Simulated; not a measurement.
# C5H5F3: single points with varied inputs, part 2 of 2

Gaussian basis; the settings change from run to run. Earlier steps stand in the parts before.

### Step 7. RPBE/6-31++G**

Set apart from the defaults: unrestricted orbitals, atoms shaken by 0.03 Å, D3(BJ) with three-body dispersion.

in.yaml

```yaml
crystal:
  periodic: [false, false, false]
  atoms:
    - {symbol: F, position_ang: [1.786934, 1.809013, 0.601188]}
    - {symbol: C, position_ang: [0.913650, 0.985009, 0.220225]}
    - {symbol: C, position_ang: [0.259474, 0.969791, -0.947037]}
    - {symbol: C, position_ang: [-0.680167, -0.198083, -1.029622]}
    - {symbol: F, position_ang: [-0.178236, -1.136887, -1.942575]}
    - {symbol: C, position_ang: [-0.614796, -0.849385, 0.368401]}
    - {symbol: F, position_ang: [-1.830220, -0.525274, 1.010486]}
    - {symbol: C, position_ang: [0.473093, -0.249914, 1.176702]}
    - {symbol: H, position_ang: [0.402511, 1.714957, -1.721785]}
    - {symbol: H, position_ang: [-1.673367, 0.070408, -1.229816]}
    - {symbol: H, position_ang: [-0.560405, -1.900047, 0.278277]}
    - {symbol: H, position_ang: [0.190207, 0.149993, 2.116616]}
    - {symbol: H, position_ang: [1.409752, -0.845009, 1.268396]}
basis:
  gaussian: {orbitals: "6-31++G**"}
magnetization: {spin_polarized: true, initial_magnetization: 0}
hamiltonian: {xc: {name: RPBE}, dispersion: d3bjatm}
```

Started as:

```console
> dft run in.yaml --threads 4 --pin off --events-out ev --progress --plain --max-ram 11315MiB
```

Output:

```text
Functional definition: RPBE
  name "RPBE"
  cite "Hammer, Hansen & Nørskov, Phys. Rev. B 59, 7413 (1999) doi:10.1103/PhysRevB.59.7413"
  cite "Perdew, Burke & Ernzerhof, Phys. Rev. Lett. 77, 3865 (1996) doi:10.1103/PhysRevLett.77.3865"
  parameter kappa = 0.804
  parameter beta = 0.06672455060314922
  exchange = rpbe_x(kappa = kappa, mu = beta*pi^2/3)
  correlation = pbe_c(beta = beta)
1722 factors; their error is unknown
mean field evaluation 1: about -13402.2194 eV, gradient 5.3e1 eV
mean field evaluation 2: about -13379.7105 eV, gradient 8.3e1 eV
mean field evaluation 4: about -13415.5954 eV, gradient 9.3e0 eV
mean field evaluation 8: about -13415.9845 eV, gradient 2.1e-1 eV
mean field evaluation 16: about -13415.8686 eV, gradient 2.8e-3 eV
mean field -13415.86863006 eV, -493.0240785523 hartree, gradient 8.9e-6 eV, S^2 0.000000; 0 other end points of the search recorded, 0 dependent functions left out
reference -13415.86871731 eV, -493.0240817586 hartree; 31, 31 occupied and 151, 151 virtual orbitals, 1722 factors
Total energy: -13417.31206420 eV, -493.0771237787 hartree
```

Wall time 2.1 s (4 threads of Intel Xeon 6975P-C, shared host); peak memory 0.33 GiB.

⟨S²⟩ 0.000.

### Step 8. revPBE0/STO-3G

Set apart from the defaults: the search for lower states set to off.

in.yaml

```yaml
crystal:
  periodic: [false, false, false]
  atoms:
    - {symbol: F, position_ang: [1.812745, 1.814141, 0.614403]}
    - {symbol: C, position_ang: [0.900839, 0.940415, 0.214984]}
    - {symbol: C, position_ang: [0.262799, 0.968034, -0.947009]}
    - {symbol: C, position_ang: [-0.652518, -0.198908, -1.030178]}
    - {symbol: F, position_ang: [-0.196127, -1.121169, -1.969870]}
    - {symbol: C, position_ang: [-0.620573, -0.832684, 0.371083]}
    - {symbol: F, position_ang: [-1.805599, -0.539661, 1.021534]}
    - {symbol: C, position_ang: [0.542931, -0.186608, 1.117909]}
    - {symbol: H, position_ang: [0.394479, 1.700160, -1.730384]}
    - {symbol: H, position_ang: [-1.681060, 0.048388, -1.306702]}
    - {symbol: H, position_ang: [-0.543891, -1.918673, 0.291904]}
    - {symbol: H, position_ang: [0.216481, 0.155175, 2.102987]}
    - {symbol: H, position_ang: [1.389793, -0.863507, 1.264139]}
basis:
  gaussian: {orbitals: STO-3G}
hamiltonian: {xc: {name: revPBE0}}
scf: {lower_state_search: off}
output: {forces: true}
```

Same command.

Output (excerpt; [...] marks lines left out):

```text
Functional definition: revPBE0
  name "revPBE0"
  cite "Zhang & Yang, Phys. Rev. Lett. 80, 890 (1998) doi:10.1103/PhysRevLett.80.890"
  cite "Adamo & Barone, J. Chem. Phys. 110, 6158 (1999) doi:10.1063/1.478522"
  cite "Perdew, Burke & Ernzerhof, Phys. Rev. Lett. 77, 3865 (1996) doi:10.1103/PhysRevLett.77.3865"
[...]
655 factors; integrals over basis functions are off by at most 4.4e-5 eV
[...]
mean field -13230.28117853 eV, -486.2038655044 hartree, gradient 6.8e-6 eV, S^2 0.000000; 0 other end points of the search recorded, 0 dependent functions left out
[...]
reference -13230.28119842 eV, -486.2038662351 hartree; 31, 31 occupied and 14, 14 virtual orbitals, 655 factors
Total energy: -13230.28119842 eV, -486.2038662351 hartree
Atom 0 at     1.812745     1.814141     0.614403 Å, force     1.517727     1.418408     0.681086 eV/Å
[...]
Atom 5 at    -0.620573    -0.832684     0.371083 Å, force    -1.037796    -0.419167     0.993759 eV/Å
Atom 6 at    -1.805599    -0.539661     1.021534 Å, force    -1.375142     0.246307     0.839207 eV/Å
Atom 7 at     0.542931    -0.186608     1.117909 Å, force     0.584556    -0.822955     1.008196 eV/Å
Atom 8 at     0.394479     1.700160    -1.730384 Å, force     0.036876     0.293367    -0.347683 eV/Å
Atom 9 at    -1.681060     0.048388    -1.306702 Å, force    -1.056191     0.504540     0.012040 eV/Å
Atom 10 at    -0.543891    -1.918673     0.291904 Å, force     0.466303    -1.043344    -0.205779 eV/Å
Atom 11 at     0.216481     0.155175     2.102987 Å, force    -0.110661     0.139779     0.411734 eV/Å
Atom 12 at     1.389793    -0.863507     1.264139 Å, force     0.262951    -0.275114     0.068108 eV/Å
Dipole moment:     0.089961     0.010126     0.133728 e Å
Checks for a lower state left out: stability, starts, cluster_reference, orbital_swaps, neighbouring_geometries, increment
```

Run time: 0.45 s. Hardware: 4 threads of Intel Xeon 6975P-C, shared host.

Largest force 2.186 eV/Å, dipole 0.78 D.

### Step 9. BCCD(T)/6-31G

This run has atoms shaken by 0.03 Å, the search for lower states set to off.

in.yaml

```yaml
crystal:
  periodic: [false, false, false]
  atoms:
    - {symbol: F, position_ang: [1.842752, 1.807313, 0.614150]}
    - {symbol: C, position_ang: [0.937404, 0.964451, 0.246215]}
    - {symbol: C, position_ang: [0.274899, 0.945099, -1.000642]}
    - {symbol: C, position_ang: [-0.655443, -0.219522, -1.055843]}
    - {symbol: F, position_ang: [-0.187860, -1.144210, -1.978044]}
    - {symbol: C, position_ang: [-0.604310, -0.795779, 0.362456]}
    - {symbol: F, position_ang: [-1.791710, -0.574815, 1.007741]}
    - {symbol: C, position_ang: [0.525798, -0.136774, 1.103038]}
    - {symbol: H, position_ang: [0.403662, 1.698398, -1.752286]}
    - {symbol: H, position_ang: [-1.740304, 0.050740, -1.302908]}
    - {symbol: H, position_ang: [-0.548792, -1.943197, 0.310550]}
    - {symbol: H, position_ang: [0.217060, 0.150781, 2.103593]}
    - {symbol: H, position_ang: [1.426293, -0.876901, 1.259486]}
basis:
  gaussian: {orbitals: 6-31G}
hamiltonian: {xc: {name: HF}}
correlation: {method: bccd_t}
scf: {lower_state_search: off}
```

Launched as before.

Output (excerpt; [...] marks lines left out):

```text
Functional definition: HF
  name "HF"
  cite "Fock, Z. Phys. 61, 126 (1930) doi:10.1007/BF01340294"
  parent pbe
[...]
1020 factors; integrals over basis functions are off by at most 1.9e-4 eV
[...]
mean field -13343.03142709 eV, -490.3473607140 hartree, gradient 1.4e-6 eV, S^2 0.000000; 0 other end points of the search recorded, 0 dependent functions left out
8 core orbitals not correlated: weight in the atoms' cores, before any rotation towards them, 1.000 or more for the frozen orbitals, at most 0.000 for the correlated occupied ones
reference -13343.03142709 eV, -490.3473607140 hartree; 23, 23 occupied and 51, 51 virtual orbitals, 1020 factors
second order -21.70041568 eV of doubles, -0.00000000 eV of singles
cycle   1  -21.93448965 eV  change   -2.3e-1 eV  update   1.2e-1
[...]
cycle  10  -22.77150760 eV  change   -2.2e-5 eV  update   1.1e-5
perturbative correction -0.65434593 eV, -0.0240467695 hartree
Total energy: -13366.45728062 eV, -491.2082449526 hartree
Checks for a lower state left out: stability, starts, cluster_reference, orbital_swaps, neighbouring_geometries, increment
```

Wall time 2.5 s (4 threads of Intel Xeon 6975P-C, shared host); peak memory 0.46 GiB.

### Step 10. r2SCAN/cc-pVTZ

Set apart from the defaults: density fitting with cc-pVTZ-jkfit, D3(BJ) dispersion, relativity set to scalar.

in.yaml

```yaml
crystal:
  periodic: [false, false, false]
  atoms:
    - {symbol: F, position_ang: [1.812745, 1.814141, 0.614403]}
    - {symbol: C, position_ang: [0.900839, 0.940415, 0.214984]}
    - {symbol: C, position_ang: [0.262799, 0.968034, -0.947009]}
    - {symbol: C, position_ang: [-0.652518, -0.198908, -1.030178]}
    - {symbol: F, position_ang: [-0.196127, -1.121169, -1.969870]}
    - {symbol: C, position_ang: [-0.620573, -0.832684, 0.371083]}
    - {symbol: F, position_ang: [-1.805599, -0.539661, 1.021534]}
    - {symbol: C, position_ang: [0.542931, -0.186608, 1.117909]}
    - {symbol: H, position_ang: [0.394479, 1.700160, -1.730384]}
    - {symbol: H, position_ang: [-1.681060, 0.048388, -1.306702]}
    - {symbol: H, position_ang: [-0.543891, -1.918673, 0.291904]}
    - {symbol: H, position_ang: [0.216481, 0.155175, 2.102987]}
    - {symbol: H, position_ang: [1.389793, -0.863507, 1.264139]}
basis:
  gaussian: {orbitals: cc-pVTZ, fitting: {mean_field: cc-pVTZ-jkfit}}
hamiltonian: {xc: {name: r2SCAN}, dispersion: d3bj, pseudopotentials: {relativity: scalar}}
output: {forces: true}
```

Launched as before.

Output (excerpt; [...] marks lines left out):

```text
Warning: the engine holds no damping parameters fitted to this dispersion correction and functional, so the run takes those fitted to r2scan beside the three-body term, which d3bj leaves out (hamiltonian.dispersion, under Limitations)
Functional definition: r2SCAN
  name "r2SCAN"
  cite "Furness, Kaplan, Ning, Perdew & Sun, J. Phys. Chem. Lett. 11, 8208 (2020) doi:10.1021/acs.jpclett.0c02405"
  cite "Furness, Kaplan, Ning, Perdew & Sun, J. Phys. Chem. Lett. 11, 9248 (2020) doi:10.1021/acs.jpclett.0c03077"
  parent r2scan
[...]
782 factors; integrals over basis functions are off by at most 8.3e-1 eV
[...]
mean field -13423.49199227 eV, -493.3042319463 hartree, gradient 2.8e-5 eV, S^2 0.000000; 0 other end points of the search recorded, 0 dependent functions left out
[...]
reference -13423.49200208 eV, -493.3042323069 hartree; 31, 31 occupied and 279, 279 virtual orbitals, 782 factors
Total energy: -13423.57330714 eV, -493.3072202128 hartree
Relativity: scalar
[...]
Atom 2 at     0.262799     0.968034    -0.947009 Å, force    -0.082643     0.098395    -0.232010 eV/Å
Atom 3 at    -0.652518    -0.198908    -1.030178 Å, force    -0.177070     0.270457     0.101286 eV/Å
Atom 4 at    -0.196127    -1.121169    -1.969870 Å, force     0.141593    -0.258962    -0.252493 eV/Å
Atom 5 at    -0.620573    -0.832684     0.371083 Å, force     0.175747    -0.224892    -0.091966 eV/Å
Atom 6 at    -1.805599    -0.539661     1.021534 Å, force    -0.290643     0.101977     0.167464 eV/Å
Atom 7 at     0.542931    -0.186608     1.117909 Å, force     0.093652    -0.010614     0.137904 eV/Å
Atom 8 at     0.394479     1.700160    -1.730384 Å, force    -0.000133    -0.024524     0.023866 eV/Å
Atom 9 at    -1.681060     0.048388    -1.306702 Å, force    -0.009023    -0.006930     0.007653 eV/Å
Atom 10 at    -0.543891    -1.918673     0.291904 Å, force     0.005162     0.000379    -0.009660 eV/Å
Atom 11 at     0.216481     0.155175     2.102987 Å, force     0.005808    -0.013784    -0.013722 eV/Å
Atom 12 at     1.389793    -0.863507     1.264139 Å, force     0.001428     0.015862     0.011672 eV/Å
Dipole moment:     0.091862     0.004580     0.140545 e Å
```

Run time: 3.2 s. Hardware: 4 threads of Intel Xeon 6975P-C, shared host; peak memory 0.6 GiB.

Largest force 0.388 eV/Å, dipole 0.81 D.

### Step 11. All runs side by side

```csv
level,charge,multiplicity,geometry,functions,energy (eV),time
RPBE/6-31G*,1,2,relaxed,130,-13407.142,2.8 s
revPBE/aug-cc-pVDZ,0,1,shaken,229,-13413.534,6 s
SPW92/x2c-TZVPPall,0,1,relaxed,318,-13331.074,1.9 s
BLYP/6-31++G**,0,1,relaxed,182,-13413.883,1.1 s
revPBE0/x2c-TZVPPall,0,1,relaxed,318,-13424.889,4.3 s
RPBE/6-31++G**,0,1,shaken,182,-13417.312,2.1 s
revPBE0/STO-3G,0,1,relaxed,45,-13230.281,0.45 s
BCCD(T)/6-31G,0,1,shaken,82,-13366.457,2.5 s
r2SCAN/cc-pVTZ,0,1,relaxed,310,-13423.573,3.2 s
```

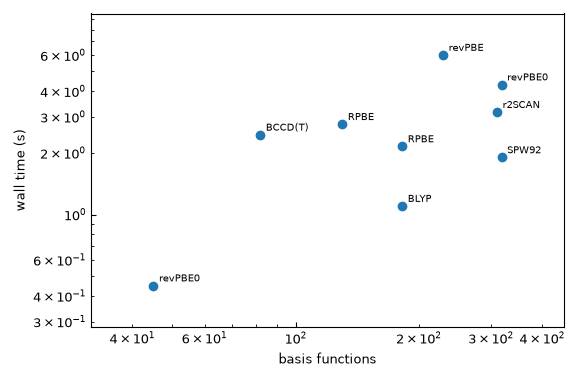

Wall time against the number of basis functions (shared host).

### Step 12. Summary of results

The summary covers parts 1 to 2.

| quantity | value |
| --- | --- |
| runs | 9 |
| quickest | revPBE0/STO-3G, 0.45 s |
| slowest | revPBE/aug-cc-pVDZ, 6 s |
| spread of total energies, same state and geometry | 194.6 eV |
| dipole, same state and geometry | 0.75 to 0.81 D |

**Reading.** revPBE/aug-cc-pVDZ took 13 times as long as revPBE0/STO-3G. The jobs differ in tasks and options as well as level. Total energies at one charge and spin differ by 195 eV between levels, so only differences within one level mean anything. At the PBE0-D4/def2-TZVP geometry and in the same state, runs without warnings or point charges leave forces up to 2.19 eV/Å (revPBE0/STO-3G). At that geometry and state the dipole changes by 8 % between the lowest and highest value.
